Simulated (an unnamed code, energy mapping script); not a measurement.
**LaCo2P2: energy mapping under LDA**

How strongly do the moments of LaCo2P2 couple under LDA? The plan is to run several orders and fit a Heisenberg model.

Main program and level: unnamed code; LDA; plane waves, collinear spin, no spin–orbit coupling.

### Step 1. Set-up

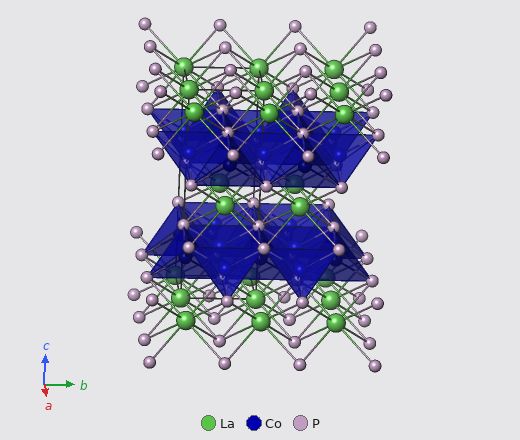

The cell as given, slightly off an axis (lanthanum green, cobalt blue, phosphorus pink). 2×2×1 cells are drawn. This picture shows the conventional cell, with its axes. Some periodic images of atoms are drawn too.

The cell comes from a database of computed structures, and need not be the one that the compound takes in experiment.

A plain semilocal functional is the cheapest rung. It tends to spread open shells too far.

### Step 2. Parallel start in cell A (5 atoms)

The parallel order is the zero of energy for this cell and mesh.

File input.yaml:

```yaml
crystal:
  lattice:
    - [0.0, -3.800378646, 0.0]
    - [3.800378647, -1.0e-09, 0.0]
    - [-1.900189323, 1.900189323, 5.507050033]
  atoms:
    - { symbol: La, position: [0.0, 0.0, 0.0] }
    - { symbol: Co, position: [0.75, 0.25, 0.5], spin: 2.0 }
    - { symbol: Co, position: [0.25, 0.75, 0.5], spin: 2.0 }
    - { symbol: P, position: [0.35034909, 0.35034909, 0.70069818] }
    - { symbol: P, position: [0.64965091, 0.64965091, 0.29930182] }
magnetization:
  spin_polarized: true
kpoints:
  mp_grid: { grid: [8, 8, 8] }
hamiltonian:
  xc: lda
scf:
  occupations: { method: fermi_dirac, width: 0.1 }
output:
  eigenvalues: true
```

Run with:

```
dft run input.yaml --threads 4 --pin off --max-ram 8192MiB --backend cpu --events-out ev --progress --plain --runs-dir out
```

Numbers of over 12 decimals in the logs are rounded to 6 here.

The program printed:

```text
Engine: dft, aarch64-unknown-linux-gnu
Pseudopotentials: kind: paw
Pseudopotential: La, paw, valence charge 11, recommended cutoff 420 eV (normal), La.paw
Pseudopotential: Co, paw, valence charge 17, recommended cutoff 420 eV (normal), Co.paw
Pseudopotential: P, paw, valence charge 5, recommended cutoff 420 eV (normal), P.paw
Functional definition: SPW92
  exchange = slater_x
  correlation = pw_c
Crystal: 5 atoms, lattice volume = 79.538 Å³
Basis set: ecut = 420 eV, 1567 PW (Γ)
Bands: 36, of which v1, the nominal top of the filled ones, is band 28 counted from 1 (27 counted from 0)
Symmetry: 16 space group operations
Space group: I4/mmm (ITA 139), of the structure as read, at distance tolerance 4.3e-5 Å
Magnetic group: BNS 139.531 (UNI 1191), of the structure as read, at distance tolerance 4.3e-5 Å
k-points: 59 of 512
Non-local potential: La, projectors of the file, l = 0: 3, l = 1: 2, l = 2: 2, l = 3: 3
Non-local potential: Co, projectors of the file, l = 0: 3, l = 1: 2, l = 2: 3, l = 3: 1
Non-local potential: P, projectors of the file, l = 0: 2, l = 1: 2, l = 2: 2
PAW form: soft (Blöchl's): semilocal exchange-correlation on the pseudo side does not see the compensation charge
PAW frozen core: La, regenerated for the run's functional, and the local potential with it (the file was generated under x = pbe(κ = 0.804, μ = 0.219515), c = pbe(β = 0.066725))
PAW frozen core: Co, regenerated for the run's functional, and the local potential with it (the file was generated under x = pbe(κ = 0.804, μ = 0.219515), c = pbe(β = 0.066725))
PAW frozen core: P, regenerated for the run's functional, and the local potential with it (the file was generated under x = pbe(κ = 0.804, μ = 0.219515), c = pbe(β = 0.066725))
PAW one-centre angular grid: La, 590 points (default); XC on 64 Gauss nodes
PAW one-centre angular grid: Co, 590 points (default); XC on 64 Gauss nodes
PAW one-centre angular grid: P, 110 points (default); XC on 64 Gauss nodes
Initial density: superposition of atomic densities (chi_scale 0.1, normalization cell, long waves kept (reshape's long-wave potential 0.01 eV rms))
Starting moments: Σ|m| = 4 μB on 2 of 5 sites
Initial wavefunctions: pseudopotential atomic-orbital guess
Functional: x = slater, c = lda
SCF iter   1: F=—  HF=-17664.942891 eV  |F-HF|=—  |Δ(HF+E_count)|=         —  Δρ=2.22e-1 (↑2.22e-1 ↓3.95e-2)  dr2=4.33e1  dr2_m=8.00e0  M=0.496 μB ∫|m|=1.441 μB  β_m=0.30  ethr=3.10e-3  ⟨swp⟩=5.3  Hψ=16660  notcnv=0
Mixer restart at iter 1: flushing history
preconditioner: auto → Kerker (q_TF=auto, 2.566 Å⁻¹)  [metal: Δε(μ)=0.005 eV  Ē_g=7.146 eV  σ=0.100 eV  W_gap=0.01  n_scr=24 (ndim 8)  ℏωp=25.3 eV  f_vac=0.000  D(μ)=4.73/eV (n_scr^D=40)]
spin=Collinear: Kerker preconditioning applied to the charge; magnetization (m = ρ↑ − ρ↓) channel mixes plain (no charge-response kernel on spin).
SCF iter   2: F=—  HF=-17654.247310 eV  |F-HF|=—  |Δ(HF+E_count)|=    1.07e1  Δρ=8.44e-2 (↑5.27e-2 ↓8.44e-2)  dr2=9.51e-1  dr2_m=3.26e0  M=1.006 μB ∫|m|=1.256 μB  β_m=0.32  ethr=3.10e-3  ⟨swp⟩=3.9  Hψ=11471  notcnv=0  defer=2
SCF iter   3: F=—  HF=-17656.181033 eV  |F-HF|=—  |Δ(HF+E_count)|=    1.93e0  Δρ=5.86e-2 (↑4.31e-2 ↓5.86e-2)  dr2=3.34e-1  dr2_m=1.82e0  M=0.919 μB ∫|m|=1.144 μB  β_m=0.56  ethr=1.73e-3  ⟨swp⟩=2.2  Hψ=7742  notcnv=0
SCF iter   4: F=—  HF=-17658.813038 eV  |F-HF|=—  |Δ(HF+E_count)|=    2.63e0  Δρ=3.55e-2 (↑1.75e-2 ↓3.55e-2)  dr2=2.04e0  dr2_m=6.22e-2  M=0.895 μB ∫|m|=0.975 μB  β_m=0.67  ethr=6.07e-4  ⟨swp⟩=4.4  Hψ=10122  notcnv=0  defer=1
SCF iter   5: F=—  HF=-17659.187809 eV  |F-HF|=—  |Δ(HF+E_count)|=   3.75e-1  Δρ=6.94e-3 (↑6.94e-3 ↓5.91e-3)  dr2=1.40e-1  dr2_m=1.73e-2  M=0.744 μB ∫|m|=0.815 μB  β_m=0.69  ethr=6.07e-4  ⟨swp⟩=3.5  Hψ=9802  notcnv=0
SCF iter   6: F=—  HF=-17659.138532 eV  |F-HF|=—  |Δ(HF+E_count)|=   4.93e-2  Δρ=8.31e-3 (↑8.31e-3 ↓3.62e-3)  dr2=5.92e-2  dr2_m=5.03e-3  M=0.700 μB ∫|m|=0.763 μB  β_m=0.84  ethr=2.54e-4  ⟨swp⟩=3.1  Hψ=7446  notcnv=0  defer=1
SCF iter   7: F=—  HF=-17659.166259 eV  |F-HF|=—  |Δ(HF+E_count)|=   2.77e-2  Δρ=1.66e-3 (↑1.66e-3 ↓7.73e-4)  dr2=2.28e-3  dr2_m=4.71e-4  M=0.698 μB ∫|m|=0.751 μB  β_m=0.92  ethr=1.08e-4  ⟨swp⟩=2.2  Hψ=7540  notcnv=0
SCF iter   8: F=—  HF=-17659.166789 eV  |F-HF|=—  |Δ(HF+E_count)|=   5.30e-4  Δρ=5.57e-4 (↑5.57e-4 ↓4.46e-4)  dr2=8.85e-4  dr2_m=5.75e-5  M=0.689 μB ∫|m|=0.739 μB  β_m=0.96  ethr=4.15e-6  ⟨swp⟩=2.1  Hψ=8622  notcnv=0
SCF iter   9: F=—  HF=-17659.166650 eV  |F-HF|=—  |Δ(HF+E_count)|=   1.40e-4  Δρ=4.08e-4 (↑4.08e-4 ↓3.18e-4)  dr2=4.22e-4  dr2_m=3.62e-6  M=0.685 μB ∫|m|=0.734 μB  β_m=0.98  ethr=1.61e-6  ⟨swp⟩=2.0  Hψ=7060  notcnv=0
SCF iter  10: F=—  HF=-17659.166661 eV  |F-HF|=—  |Δ(HF+E_count)|=   1.17e-5  Δρ=4.02e-5 (↑3.15e-5 ↓4.02e-5)  dr2=7.63e-7  dr2_m=8.11e-7  M=0.685 μB ∫|m|=0.734 μB  β_m=0.99  ethr=7.67e-7  ⟨swp⟩=2.0  Hψ=5676  notcnv=0
SCF iter  11: F=—  HF=-17659.166662 eV  |F-HF|=—  |Δ(HF+E_count)|=   1.06e-7  Δρ=1.59e-5 (↑6.89e-6 ↓1.59e-5)  dr2=7.23e-8  dr2_m=8.47e-8  M=0.684 μB ∫|m|=0.733 μB  β_m=1.00  ethr=1.39e-9  ⟨swp⟩=2.2  Hψ=7676  notcnv=0
SCF iter  12: F=—  HF=-17659.166661 eV  |F-HF|=—  |Δ(HF+E_count)|=   1.97e-8  Δρ=2.84e-6 (↑2.84e-6 ↓1.58e-6)  dr2=2.48e-8  dr2_m=1.39e-9  M=0.684 μB ∫|m|=0.732 μB  β_m=1.00  ethr=1.31e-10  ⟨swp⟩=2.0  Hψ=6559  notcnv=0
SCF iter  13: F=-17659.166661 eV  HF=-17659.166661 eV  |F-HF|=1.93e-10  |Δ(HF+E_count)|=  4.87e-10  Δρ=4.27e-7 (↑3.18e-7 ↓4.27e-7)  dr2=3.35e-10  dr2_m=5.61e-12  M=0.684 μB ∫|m|=0.732 μB  ethr=4.51e-11  ⟨swp⟩=3.2  Hψ=12952  notcnv=0
SCF 1 converged in 13 iterations: F = -17659.166661 eV  dr2 = 3.35e-10
  greatest PAW one-centre occupation: 1.002 electrons in one spin orbital (limit 2), on the Co atom at site 2 (counted from 0), in its partial waves of l = 1
SCF converged after 13 iterations
Magnetization: 0.6841 μB (27.8420 up, 27.1580 down)
Absolute magnetization: 0.7334 μB (∫|ρ↑−ρ↓|, with the PAW one-centre terms)
Spin contamination: 0.0227 ħ² per cell (⟨S²⟩ above its minimum at these occupations)
Per-site moments (μB) at R_I (Å): [(0.00756848, 1.300405), (0.324784, 0.906779), (0.324784, 0.906779), (0.00405718, 0.906779), (0.00405718, 0.906779)]
Free energy (F): -17659.166661 eV
Harris-Foulkes:  -17659.166661 eV  (|F-HF|=1.93e-10)
Internal energy: -17659.023609 eV  (E = F + TS)
E sigma→0 (E₀):  -17659.095135 eV
Entropy (-TS):   -0.143053 eV (-28.611 meV/atom)
Fermi energy:    14.094183 eV
--- Per-component energies (eV) ---
  E_band       = -582.348711
  E_kinetic    = 1254.215768
  E_local      = -9162.294201  (includes V_loc(G=0)·N_el)
  E_nonlocal   = 1092.199583
  E_hartree    = 3994.259386
  E_xc         = -581.162600
  E_vxc        = -685.266992  (∫ρ·V_xc dr)
  E_paw        = -9233.296637  (= ΣΔE_a)
  E_vpaw       = -1069.720764  (= ΣTr[D̂ρ^β])
  E_aug_tail   = 0.000094  (compensation charges beyond the density's cutoff)
  E_ewald      = -5024.338922
  E_core_change = 1.393921  (= ΣΔE_core)
  E_smearing   = -0.143053  (= −TS)
  E_closure    = 0.000000  (closes the sum)
  Σ components = -17659.166661   (vs F -17659.166661, Δ=0.00e0)
--- Band table (eV; the first three rows and the last of 118) ---
  k-point 0 ↑: bands = [... 24 lower, 13.0044, 13.0044, 13.3552, 13.4986, 15.5557, 15.5557, 15.9403, 16.0627, ... 4 higher]
  k-point 1 ↑: bands = [... 24 lower, 13.0446, 13.0446, 13.4986, 13.5281, 15.5946, 15.5946, 15.9176, 15.9184, ... 4 higher]
  k-point 2 ↑: bands = [... 24 lower, 13.1488, 13.1488, 13.4986, 13.8950, 15.3399, 15.7033, 15.7033, 15.8526, ... 4 higher]
  k-point 58 ↓: bands = [... 24 lower, 12.7917, 12.9045, 12.9068, 12.9604, 14.3019, 14.3019, 16.1884, 16.1884, ... 4 higher]
```

Wall time 7.5 s (4 threads of Arm Neoverse V2, shared host); peak memory 0.58 GiB; 28 s of CPU time.

Reading the cycles: dr2 is the Hartree energy of the density residual (eV), the measure of convergence; HF is the Harris–Foulkes estimate of the energy, which meets the free energy F at convergence.

Spin moment in the sphere by atom:

```
atom  spin moment in the sphere (μB)
 La1                           0.008
 Co2                           0.325
 Co3                           0.325
  P4                           0.004
  P5                           0.004
```

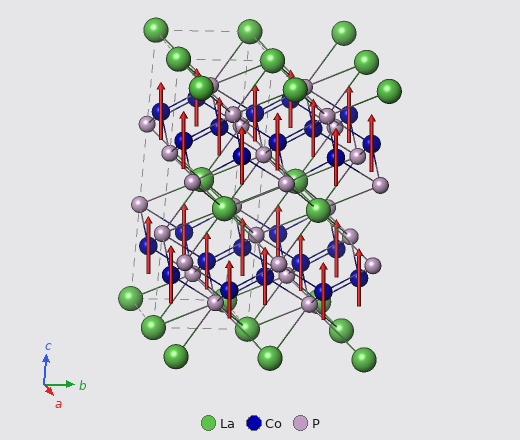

Spin moment in the sphere as arrows, the longest 0.325 μB. Up and down stand for the sign. Arrows give size and sign along the axis of quantisation, drawn up and down the page. 2×2×1 conventional cells are drawn. Some periodic images of atoms are drawn too.

The run ends ferromagnetic.

### Step 3. Run 2 (compensated +−; cell A, 5 atoms)

Reversing part of the moments probes the couplings between the two sets.

Changes to input.yaml since step 2:

```diff
@@ -8,3 +8,3 @@
     - { symbol: Co, position: [0.75, 0.25, 0.5], spin: 2.0 }
-    - { symbol: Co, position: [0.25, 0.75, 0.5], spin: 2.0 }
+    - { symbol: Co, position: [0.25, 0.75, 0.5], spin: -2.0 }
     - { symbol: P, position: [0.35034909, 0.35034909, 0.70069818] }
```

The program printed:

```text
[...]
Crystal: 5 atoms, lattice volume = 79.538 Å³
Basis set: ecut = 420 eV, 1567 PW (Γ)
Bands: 36, of which v1, the nominal top of the filled ones, is band 28 counted from 1 (27 counted from 0)
Symmetry: 8 space group operations
[...]
k-points: 59 of 512 (time reversal used)
[...]
Starting moments: Σ|m| = 4 μB on 2 of 5 sites
Starting magnetic order: antiferromagnet; an inversion exchanges its spin sublattices: spin-degenerate at every k-point
[...]
SCF iter   1: F=—  HF=-17664.550204 eV  |F-HF|=—  |Δ(HF+E_count)|=         —  Δρ=1.40e-1 (↑1.40e-1 ↓1.40e-1)  dr2=4.34e1  dr2_m=3.80e0  M=0.000 μB ∫|m|=2.026 μB  β_m=0.30  ethr=3.10e-3  ⟨swp⟩=5.6  Hψ=16544  notcnv=0
[...]
SCF iter  35: F=-17659.166661 eV  HF=-17659.166661 eV  |F-HF|=4.21e-9  |Δ(HF+E_count)|=  9.09e-10  Δρ=1.40e-6 (↑1.13e-6 ↓1.40e-6)  dr2=4.48e-9  dr2_m=1.52e-11  M=0.684 μB ∫|m|=0.732 μB  ethr=1.42e-11  ⟨swp⟩=2.3  Hψ=10589  notcnv=0
SCF 1 converged in 35 iterations: F = -17659.166661 eV  dr2 = 4.48e-9
[...]
at 5 of the mixer's solves, the last at iteration 17, it left a direction of its history that read negative out of its fit and stepped the other way along it
WARN: the starting moments were not kept: 1 of 2 ended reversed and 1 kept their direction, counting a site from 0.1 of the cell's largest site moment. The largest reversed, site 2 (counted from 0, in the order of the report's site_moments_mub), started with -2.0 μB and closes at +3.2e-1 μB in its sphere. The starting moments cancel, and the net magnetisation is 6.9e-1 μB in size, over 0.1 of its absolute magnetisati [...]
SCF converged after 35 iterations
Magnetization: 0.6841 μB (27.8420 up, 27.1580 down)
Absolute magnetization: 0.7334 μB (∫|ρ↑−ρ↓|, with the PAW one-centre terms)
[...]
Per-site moments (μB) at R_I (Å): [(0.00756888, 1.300405), (0.324784, 0.906779), (0.324788, 0.906779), (0.00405742, 0.906779), (0.00405742, 0.906779)]
Free energy (F): -17659.166661 eV
[...]
Internal energy: -17659.023609 eV  (E = F + TS)
E sigma→0 (E₀):  -17659.095135 eV
Entropy (-TS):   -0.143053 eV (-28.611 meV/atom)
Fermi energy:    14.094176 eV
[...]
--- Band table (eV; the first three rows and the last of 118) ---
  k-point 0 ↑: bands = [... 24 lower, 13.0044, 13.0044, 13.3552, 13.4986, 15.5557, 15.5557, 15.9403, 16.0628, ... 4 higher]
  k-point 1 ↑: bands = [... 24 lower, 13.0446, 13.0446, 13.4986, 13.5281, 15.5946, 15.5946, 15.9176, 15.9184, ... 4 higher]
  k-point 2 ↑: bands = [... 24 lower, 13.1488, 13.1488, 13.4986, 13.8950, 15.3399, 15.7033, 15.7033, 15.8526, ... 4 higher]
  k-point 58 ↓: bands = [... 24 lower, 12.7917, 12.9045, 12.9067, 12.9604, 14.3019, 14.3019, 16.1884, 16.1884, ... 4 higher]
```

Run time: 36 s. Hardware: 4 threads; peak memory 0.55 GiB.

Spin moment in the sphere by atom:

```
atom  spin moment in the sphere (μB)
 La1                           0.008
 Co2                           0.325
 Co3                           0.325
  P4                           0.004
  P5                           0.004
```

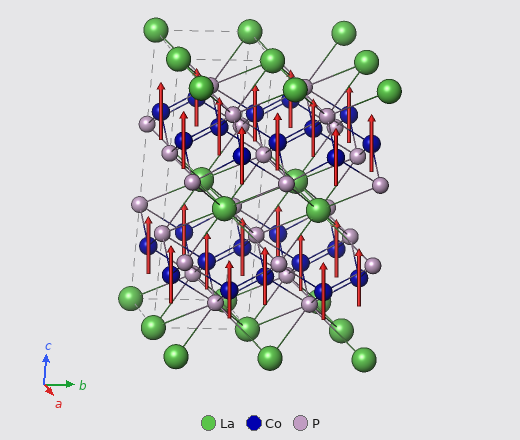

Spin moment in the sphere as arrows, the longest 0.325 μB. Up and down stand for the sign. Arrows give size and sign along the axis of quantisation, drawn up and down the page. 2×2×1 conventional cells are drawn. Some periodic images of atoms are drawn too.

The run ends ferromagnetic, not as typed: a moment turned or collapsed in the SCF or in the program's search for a lower state.

### Step 4. Run 3 (parallel; cell B, 10 atoms)

A new cell needs its own zero of energy.

File input.yaml:

```yaml
crystal:
  lattice:
    - [-3.800378647, 3.800378647, 0.0]
    - [3.800378647, 3.800378645, 0.0]
    - [1.900189323, -1.900189323, -5.507050033]
  atoms:
    - { symbol: La, position: [0.0, 0.0, 0.0] }
    - { symbol: La, position: [0.5, 0.5, 0.0] }
    - { symbol: Co, position: [0.0, 0.25, 0.5], spin: 2.0 }
    - { symbol: Co, position: [0.5, 0.75, 0.5], spin: 2.0 }
    - { symbol: Co, position: [0.5, 0.25, 0.5], spin: 2.0 }
    - { symbol: Co, position: [0.0, 0.75, 0.5], spin: 2.0 }
    - { symbol: P, position: [0.64965091, 0.0, 0.29930182] }
    - { symbol: P, position: [0.14965091, 0.5, 0.29930182] }
    - { symbol: P, position: [0.35034909, 0.0, 0.70069818] }
    - { symbol: P, position: [0.85034909, 0.5, 0.70069818] }
magnetization:
  spin_polarized: true
kpoints:
  mp_grid: { grid: [6, 6, 6] }
hamiltonian:
  xc: lda
scf:
  occupations: { method: fermi_dirac, width: 0.1 }
output:
  eigenvalues: true
```

The program printed:

```text
[...]
Crystal: 10 atoms, lattice volume = 159.075 Å³
Basis set: ecut = 420 eV, 3111 PW (Γ)
Bands: 71, of which v1, the nominal top of the filled ones, is band 55 counted from 1 (54 counted from 0)
Symmetry: 16 space group operations
[...]
k-points: 52 of 216
[...]
Starting moments: Σ|m| = 8 μB on 4 of 10 sites
[...]
k-point 0 ↑: bands = [... 51 lower, 13.0006, 13.0009, 13.0535, 13.3549, 13.4901, 13.8112, 13.8992, 15.5535, ... 12 higher]
  k-point 1 ↑: bands = [... 51 lower, 12.8572, 13.0703, 13.0706, 13.4901, 13.6402, 13.8498, 13.8882, 15.6215, ... 12 higher]
  k-point 2 ↑: bands = [... 51 lower, 12.8571, 13.2255, 13.2258, 13.4901, 13.8498, 13.8881, 14.1360, 14.7771, ... 12 higher]
  k-point 51 ↓: bands = [... 51 lower, 12.9627, 13.8941, 13.8941, 14.3778, 14.3778, 15.2454, 15.2454, 15.2981, ... 12 higher]
[key lines of the parts left out:]
SCF converged after 14 iterations
Magnetization: 1.4389 μB (55.7194 up, 54.2806 down)
Free energy (F): -35318.331786 eV
Fermi energy:    14.099498 eV
```

Elapsed: 33 s, on 4 threads; peak memory 1.2 GiB; 2.1 min of CPU time.

The run ends ferromagnetic. For each magnetic atom its energy differs from the parallel run of the first cell by 0.16 meV, an error that one common reference would have brought in.

### Step 5. Order 4: compensated +−−+, cell B of 10 atoms

Reversing part of the moments probes the couplings between the two sets.

Changes to input.yaml since step 4:

```diff
@@ -9,4 +9,4 @@
     - { symbol: Co, position: [0.0, 0.25, 0.5], spin: 2.0 }
-    - { symbol: Co, position: [0.5, 0.75, 0.5], spin: 2.0 }
-    - { symbol: Co, position: [0.5, 0.25, 0.5], spin: 2.0 }
+    - { symbol: Co, position: [0.5, 0.75, 0.5], spin: -2.0 }
+    - { symbol: Co, position: [0.5, 0.25, 0.5], spin: -2.0 }
     - { symbol: Co, position: [0.0, 0.75, 0.5], spin: 2.0 }
```

The program printed:

```text
[...]
Crystal: 10 atoms, lattice volume = 159.075 Å³
Basis set: ecut = 420 eV, 3111 PW (Γ)
Bands: 71, of which v1, the nominal top of the filled ones, is band 55 counted from 1 (54 counted from 0)
Symmetry: 8 space group operations
[...]
k-points: 52 of 216
[...]
Starting moments: Σ|m| = 8 μB on 4 of 10 sites
[...]
k-point 0 ↑: bands = [... 51 lower, 13.0006, 13.0009, 13.0534, 13.3549, 13.4901, 13.8111, 13.8992, 15.5535, ... 12 higher]
  k-point 1 ↑: bands = [... 51 lower, 12.8571, 13.0703, 13.0706, 13.4901, 13.6402, 13.8497, 13.8881, 15.6215, ... 12 higher]
  k-point 2 ↑: bands = [... 51 lower, 12.8571, 13.2255, 13.2258, 13.4901, 13.8498, 13.8881, 14.1360, 14.7771, ... 12 higher]
  k-point 51 ↓: bands = [... 51 lower, 12.9627, 13.8941, 13.8941, 14.3778, 14.3778, 15.2454, 15.2454, 15.2981, ... 12 higher]
[key lines of the parts left out:]
SCF converged after 2 iterations
Magnetization: 1.4390 μB (55.7195 up, 54.2805 down)
Free energy (F): -35318.331786 eV
Fermi energy:    14.099497 eV
```

Run time: 4.3 min. Hardware: 4 threads; peak memory 3.3 GiB; 17 min of CPU time.

The run ends ferromagnetic, not as typed: a moment turned or collapsed in the SCF or in the program's search for a lower state.

### Step 6. Order 5: compensated +−+−, cell B of 10 atoms

Reversing part of the moments probes the couplings between the two sets.

Changes to input.yaml since step 5:

```diff
@@ -10,4 +10,4 @@
     - { symbol: Co, position: [0.5, 0.75, 0.5], spin: -2.0 }
-    - { symbol: Co, position: [0.5, 0.25, 0.5], spin: -2.0 }
-    - { symbol: Co, position: [0.0, 0.75, 0.5], spin: 2.0 }
+    - { symbol: Co, position: [0.5, 0.25, 0.5], spin: 2.0 }
+    - { symbol: Co, position: [0.0, 0.75, 0.5], spin: -2.0 }
     - { symbol: P, position: [0.64965091, 0.0, 0.29930182] }
```

The program printed:

```text
[...]
Crystal: 10 atoms, lattice volume = 159.075 Å³
Basis set: ecut = 420 eV, 3111 PW (Γ)
Bands: 71, of which v1, the nominal top of the filled ones, is band 55 counted from 1 (54 counted from 0)
Symmetry: 8 space group operations
[...]
k-points: 52 of 216
[...]
Starting moments: Σ|m| = 8 μB on 4 of 10 sites
[...]
k-point 0 ↑: bands = [... 51 lower, 13.1983, 13.2227, 13.2227, 13.4179, 14.0400, 14.2542, 14.3431, 15.6248, ... 12 higher]
  k-point 1 ↑: bands = [... 51 lower, 13.0735, 13.2907, 13.2907, 13.7321, 14.0400, 14.2899, 14.3305, 15.6944, ... 12 higher]
  k-point 2 ↑: bands = [... 51 lower, 13.0972, 13.4424, 13.4424, 14.0400, 14.2840, 14.2901, 14.3304, 14.8843, ... 12 higher]
  k-point 51 ↓: bands = [... 51 lower, 12.7335, 13.7419, 13.7419, 14.1952, 14.1952, 15.0557, 15.0557, 15.1959, ... 12 higher]
[key lines of the parts left out:]
SCF converged after 2 iterations
Magnetization: -1.4389 μB (54.2805 up, 55.7195 down)
Free energy (F): -35318.331786 eV
Fermi energy:    14.099499 eV
```

It took 4.7 min on 4 threads; peak memory 3.4 GiB.

The run ends ferromagnetic, not as typed: a moment turned or collapsed in the SCF or in the program's search for a lower state.

(Part 1 of 2 ends here.)

[Logs and program files are shortened in this print: banners, set-up blocks, solver, clock and traceback lines can be left out without a mark of their own.]

[Logs are printed without paths, hosts, clocks, repeated set-up lines and the standing remarks that a program may print on its own settings, such as how far it seeks lower states.]

[Hosts, paths, dates, database ids (printed as entryN), source tags and the programs' standing remarks are cut or masked in the printed files.]

[Where a cell is said to come from a database of computed structures, the database is the Materials Project.]
